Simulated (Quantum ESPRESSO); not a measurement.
# Neighbours in CaS, shell by shell

Oldhamite (CaS) (space group Fm3̄m, No. 225), with a = 5.631 Å. This is the relaxed structure, by PBEsol in Quantum ESPRESSO.

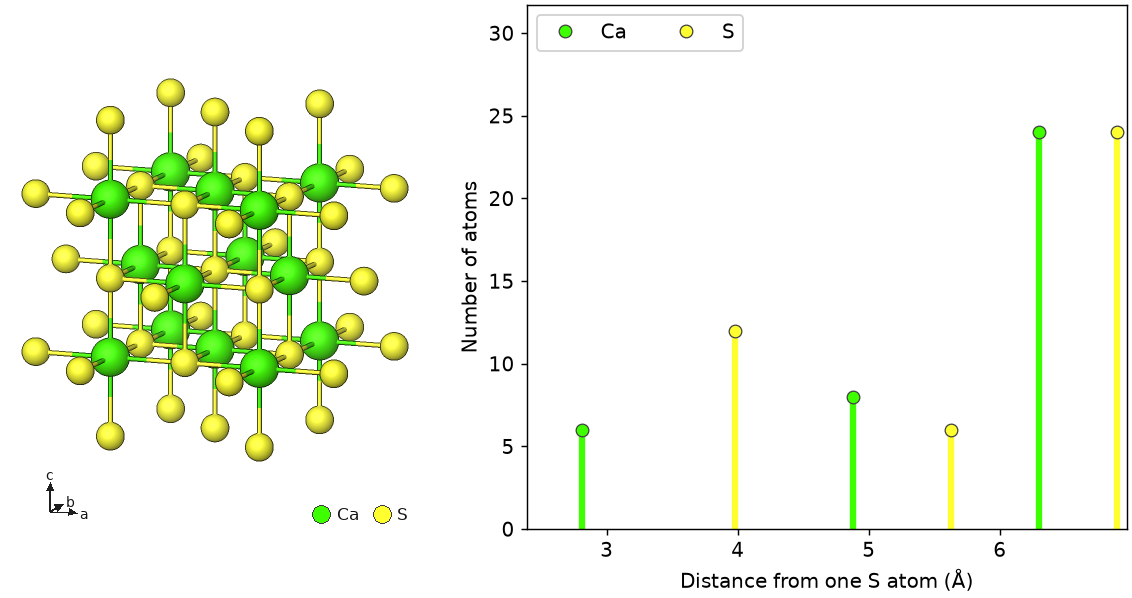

Counting outward from one S, the atoms come in shells: 6 Ca at 2.82 Å, 12 S at 3.98 Å, 8 Ca at 4.88 Å and 6 S at 5.63 Å. A pair distribution function has its peaks at these distances, each broadened by the atoms' motion. The nearest other S atoms lie 3.98 Å away, 1.41 times as far as the first shell.

| distance (Å) | element | atoms |
| --- | --- | --- |
| 2.816 | Ca | 6 |
| 3.982 | S | 12 |
| 4.877 | Ca | 8 |
| 5.631 | S | 6 |
| 6.296 | Ca | 24 |
| 6.897 | S | 24 |

The run (Quantum ESPRESSO's pw.x, cell relaxation, PBEsol, CaS, 2 atoms, k-mesh 6×6×6, cutoff 925.2 eV) took 12 s on 4 MPI ranks of Arm Neoverse V2, shared host.

[This study's Quantum ESPRESSO runs used version 7.5.]
